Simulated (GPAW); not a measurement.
The S K edge of atom 1 in BeS (F-43m), with 4 Be at 2.10 Å (tetrahedral, site symmetry -43m), was computed in 3 ways: full core hole (charged cell), half core hole and no core hole. Program and functional: GPAW, PBE, Gaussian full width 0.9 eV up to 4 eV, rising linearly to 3.5 eV at 25 eV; cells of 2 and 16 atoms (the run without a hole in the smaller).

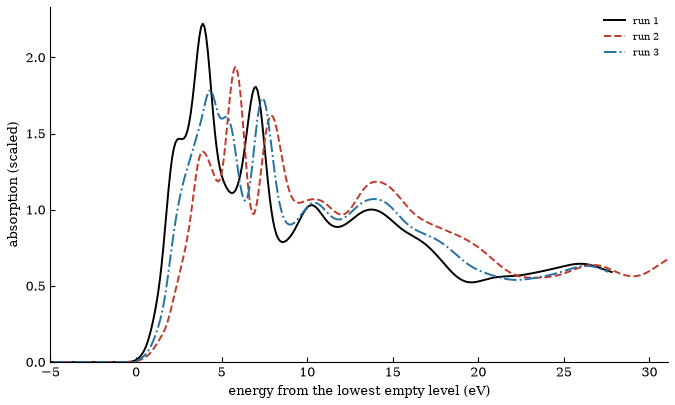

Each run is counted from its own lowest empty level or Fermi level and scaled to a mean of 1 over its first 20 eV.

The database entry behind the starting cell differs from later determinations by our own check (0.1 to 0.3 % short, probably kX units), so it need not match the best structure at ambient conditions.

Question: Which run is which?

Run 1: full core hole (charged cell) (area from −2 to 6 eV 7.0, main maxima 3.9 eV (2.22), 7.0 eV (1.81), 10.3 eV (1.03) and 13.8 eV (1.00)). Run 2: no core hole (area from −2 to 6 eV 4.9, main maxima 3.9 eV (1.38), 5.8 eV (1.94), 7.9 eV (1.62) and 14.1 eV (1.18)). Run 3: half core hole (area from −2 to 6 eV 6.1, main maxima 4.3 eV (1.78), 7.4 eV (1.73), 10.4 eV (1.05) and 13.9 eV (1.07)). With each curve scaled to its own mean, the area from −2 to 6 eV with the hole is 7.0 against 4.9, and the centre of weight from −1 to 20 eV moves by -1.3 eV: the hole pulls the absorber's empty states down.

Wall times in the study that this comes from, which may hold more runs than are used here (GPAW, PBE, BeS, cutoff 430 eV), all on 4 MPI ranks of Intel Xeon 6975P-C (Granite Rapids), shared host:

| run | atoms | k-mesh | spectrum's k-mesh | empty bands | core hole | wall time |
| --- | --- | --- | --- | --- | --- | --- |
| SCF | 2 | 9×9×9 | – | – | – | 5.1 s |
| core-level spectrum | 2 | 9×9×9 | 8×8×8 | 20 | – | 9.8 s |
| core-level spectrum | 16 | 3×3×3 | 4×4×4 | 138 | FCH | 90 s |
| core-level spectrum | 16 | 3×3×3 | 4×4×4 | 138 | HCH | 80 s |

[Hosts, paths, dates, database ids (printed as entryN), source tags and the programs' standing remarks are cut or masked in the printed files.]

[Lists of maxima count a maximum above −3 eV only where it reaches 4 % of the highest in the window and stands out from its surroundings by 2 % of it (1.5 % where it reaches 55 %); shoulders and weaker maxima are passed over, and of the rest the first, up to two pre-edge ones and the few strongest are named.]
